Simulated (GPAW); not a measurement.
# BaTiO3: what the settings do to the optical spectrum, part 2 of 2

How far do the settings move the optical read-outs of BaTiO3?

GPAW 26.7.0; DFT, LDA, plane-wave PAW (GPAW data sets), scalar-relativistic, RPA, optical limit.

So far, electronic dielectric constant ε∞, mean over x, y and z (by symmetry where fewer were run): step 4 (dielectric function, RPA) 6.33.

**8. Coarser mesh, 4×4×4**

A change of the response mesh tests the sum over the zone.

This step: DFT, LDA, plane-wave PAW (GPAW data sets), scalar-relativistic, bands at fixed density (GPAW 26.7.0).

Input file nscf.py:

```python
from ase.dft.bandgap import bandgap
from gpaw import GPAW, FermiDirac

calc = GPAW('gs.gpw').fixed_density(kpts={'size': (4, 4, 4), 'gamma': True}, nbands=49, convergence={'bands': 43},
                                    occupations=FermiDirac(0.001), txt='nscf.txt')
print('gap (eV)', bandgap(calc, output=None)[0])
print('direct gap (eV)', bandgap(calc, direct=True, output=None)[0])
print('top band over the Fermi level (eV)', min(calc.get_eigenvalues(kpt=k)[42] for k in range(len(calc.get_ibz_k_points()))) - calc.get_fermi_level())
calc.write('full.gpw', mode='all')
```

On the command line:

```
$ OMP_NUM_THREADS=1 python nscf.py
```

Numbers of over 12 decimals in the logs are rounded to 6 here.

Output:

```text
Diagonalizing LCAO Hamiltonian
Converting LCAO to pw mode
convergence criteria:
- Maximum integral of absolute [eigenst]ate change: 4e-08 eV^2 / valence electron
maximum number of iterations: 150

SCF iterations
|iter     |      energy | eigst |  dens |
|iter:   1||             | +3.02 |       |
|iter:   2||             | +1.82 |       |
|iter:   3||             | +0.84 |       |
[...]
|iter:   9||             | -6.27 |       |
|iter:  10||             | -7.36 |       |
|iter:  11||             | -8.02c|       |
SCF steps: 11
  __  _  _
 | _ |_)|_||  |
 |__||  | ||/\| - 26.7.0

Versions:
  Python: 3.12.14
  ASE:    3.29.0
  Numpy:  2.5.5
  Scipy:  1.18.1
  Libxc:  7.0.0

Input parameters:
  mode=PW(ecut=500.0),
  convergence={'bands': 43},
  gpts=array([21, 21, 21]),
  kpts=MonkhorstPack(size=(4, 4, 4), gamma=True),
  maxiter=150,
  nbands=49,
  occupations=Occupations(name='fermi-dirac', width=0.001, fixmagmom=False),
  parallel={},
  xc=XC(name='LDA')

--- standard output ---
gap (eV) 1.682705
direct gap (eV) 1.820933
top band over the Fermi level (eV) 19.936574
```

It took 28 s on 1 thread of Arm Neoverse V1, shared host; peak memory 0.19 GiB.

Against step 3 (now k-mesh 4×4×4), the gap on the k-mesh stays at 1.68 eV.

**9. Dielectric function on the coarser mesh, 4×4×4**

This step: DFT, LDA, plane-wave PAW (GPAW data sets), scalar-relativistic, RPA, optical limit (GPAW 26.7.0).

Input file df.py:

```python
from gpaw.response.df import DielectricFunction

df = DielectricFunction('full.gpw', frequencies={'type': 'nonlinear', 'domega0': 0.03, 'omega2': 8},
                        ecut=30,
                        eta=0.15,
                        nbands=43,
                        txt='df.txt')
for direction in ['x']:
    df.get_dielectric_function(xc='RPA', direction=direction, filename=f'df_{direction}.csv')
```

On the command line:

```
$ OMP_NUM_THREADS=1 python df.py
```

Output:

```text
Using integrator: PointIntegrator
NonLinearFrequencyDescriptor(from 0.000 to 79.533 eV, 519 points)
Nonperiodic BCs:  [False False False]
Using integrator: PointIntegrator
NonLinearFrequencyDescriptor(from 0.000 to 79.533 eV, 519 points)
Nonperiodic BCs:  [False False False]

Calculating chi0 body with:
    Ground state adapter containing:
    Number of spins: 1
    Number of kpoints: 64
    Number of irreducible kpoints: 18
    Number of completely occupied states: 20
    Number of partially occupied states: 20

    Linear response parametrization:
    q_c: [0.0, 0.0, 0.0]
[...]
Calculating chi0 optical extensions with:
    Ground state adapter containing:
    Number of spins: 1
    Number of kpoints: 64
    Number of irreducible kpoints: 18
    Number of completely occupied states: 20
    Number of partially occupied states: 20

    Linear response parametrization:
    Number of frequency points: 519
    Planewave cutoff: 30.0
    Number of bands: 43
    Number of planewaves: 27
    Broadening (eta): 0.15
Integrating chi0 head and wings.

Symmetries of q_c:
    Direct symmetries (Uq -> q): 16
    Indirect symmetries (TUq -> q): 0
In total 16 allowed symmetries.

18 groups of equivalent kpoints. 71.875% reduction.

Integral kind: spectral function wings
```

It took 6.8 s on 1 thread; peak memory 0.29 GiB.

Read-outs, printed or worked out from the files:

```
electronic dielectric constant ε∞ along x                 : 6.851
centre of weight of the strongest loss peak in the window : 12.93 eV
```

The sum runs over mesh points 0.39 Å⁻¹ apart with no interpolation, so peaks are partly noise of the mesh, and static values can be far off.

The Im ε has structure finer than the step of the table below, so its rows give means over 1 eV, whole bins alone (the curve runs from 0 to 19.9 eV). Peaks (eV: height): base run 3.9: 7.48, 7.3: 4.95, 9.0: 4.90; dielectric function on the coarser mesh, 4×4×4 2.2: 4.19, 4.2: 9.60, 5.5: 5.90, 6.0: 5.34, 6.5: 4.46, 7.7: 4.48, 9.0: 6.22.

The runs together. The Im ε by photon energy; means over each step:

| photon energy (eV) | base run | dielectric function on the coarser mesh, 4×4×4 |
| --- | --- | --- |
| 1 | 0.112 | 0.186 |
| 2 | 0.982 | 2.25 |
| 3 | 3.83 | 3.01 |
| 4 | 6.48 | 7.68 |
| 5 | 3.76 | 3.73 |
| 6 | 3.03 | 4.29 |
| 7 | 4.37 | 3.41 |
| 8 | 4.20 | 3.61 |
| 9 | 4.37 | 4.94 |
| 10 | 3.87 | 4.04 |
| 11 | 2.76 | 2.59 |
| 12 | 1.83 | 1.81 |
| 13 | 0.999 | 1.02 |
| 14 | 0.959 | 1.12 |
| 15 | 1.21 | 1.22 |
| 16 | 1.32 | 1.24 |
| 17 | 1.58 | 1.38 |
| 18 | 1.76 | 1.87 |
| 19 | 1.91 | 1.95 |

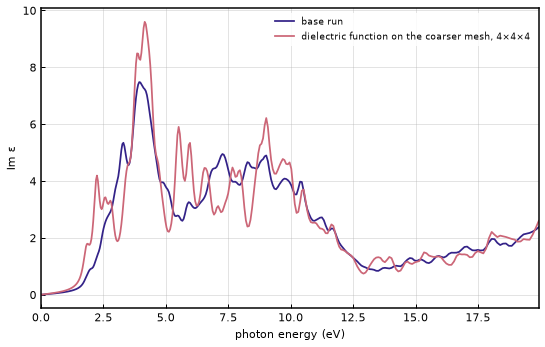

Im ε, plotted against photon energy.

ε∞ along x goes from 6.34 to 6.85 and the centre of weight of the strongest loss peak goes from 13.0 to 12.9 eV, in 25 % of the base run's time with the bands' step included (this step alone took 6.8 s, against 23 s). The two runs hold different numbers of directions, so their times don't compare closely.

**10. The ladder**

Times include the step that made the bands; memory is that of the last step alone.

Times are for 1 thread of Arm Neoverse V1, shared host. The runs compared:

| no. | run | electronic dielectric constant ε∞ along x | time | memory (GiB) |
| --- | --- | --- | --- | --- |
| 1 | dielectric function, RPA | 6.336 | 2.4 min | 0.3 |
| 2 | long-range kernel, α = 0.5 with scissors of 1.5 eV | 6.051 | 2.4 min | 0.3 |
| 3 | fewer bands | 5.259 | 2.2 min | 0.3 |
| 4 | broadening, 0.5 eV | 6.277 | 2.4 min | 0.3 |
| 5 | dielectric function on the coarser mesh, 4×4×4 (k not converged) | 6.851 | 35 s | 0.29 |

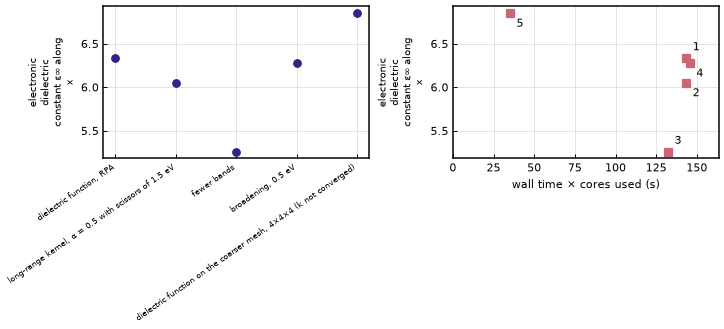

The series as plots; the last panel sets the first result against cost, with the runs numbered as in the table.

**11. What came out**

| Item | Value |
| --- | --- |
| electronic dielectric constant ε∞, mean over x, y and z (by symmetry where fewer were run) (RPA) | 6.33 |
| main peak of Im epsilon, first axis | 3.95 eV |
| centre of weight of the strongest loss peak in the window, first axis | 13.0 eV |

In words: ε∞ moves most in “fewer bands, E ∥ x” (-17 %), “dielectric function on the coarser mesh, 4×4×4, E ∥ x” (+8 %) and “long-range kernel, α = 0.5 with scissors of 1.5 eV, E ∥ x” (-4 %). It changes by under 1 % in “broadening, 0.5 eV, E ∥ x”. On the mesh the gap is 1.68 eV and the least direct gap 1.82 eV, so on this mesh the band edges lie at different points. Across the runs of step 10 the electronic dielectric constant ε∞ along x runs from 5.26 (fewer bands) to 6.85 (dielectric function on the coarser mesh, 4×4×4 (k not converged)), while the wall time spans a factor of 4.1. In the base spectrum excitons and phonon-assisted transitions are missing; LDA gaps are as a rule too small, which pulls the onset down and ε∞ up. Long-range and bootstrap kernels model the attraction of electron and hole only roughly. Spin-orbit coupling is left out although heavy atoms are present. The sum runs over mesh points, so small or evenly spaced maxima can still be ripples of the mesh. The curves end at 20 eV, about where the summed bands run out. In this version of GPAW the matrix elements of the optical limit are incomplete, which can lower ε − 1 by up to a tenth where first-row anions or d states rule, and shift it by more in d metals.

[Machine, clock and banner lines and Python warnings are left out of the logs.]

[Logs are printed without paths, hosts, clocks, repeated set-up lines and the standing remarks that a program may print on its own settings, such as how far it seeks lower states.]

[Hosts, paths, dates, database ids (printed as entryN), source tags and the programs' standing remarks are cut or masked in the printed files.]
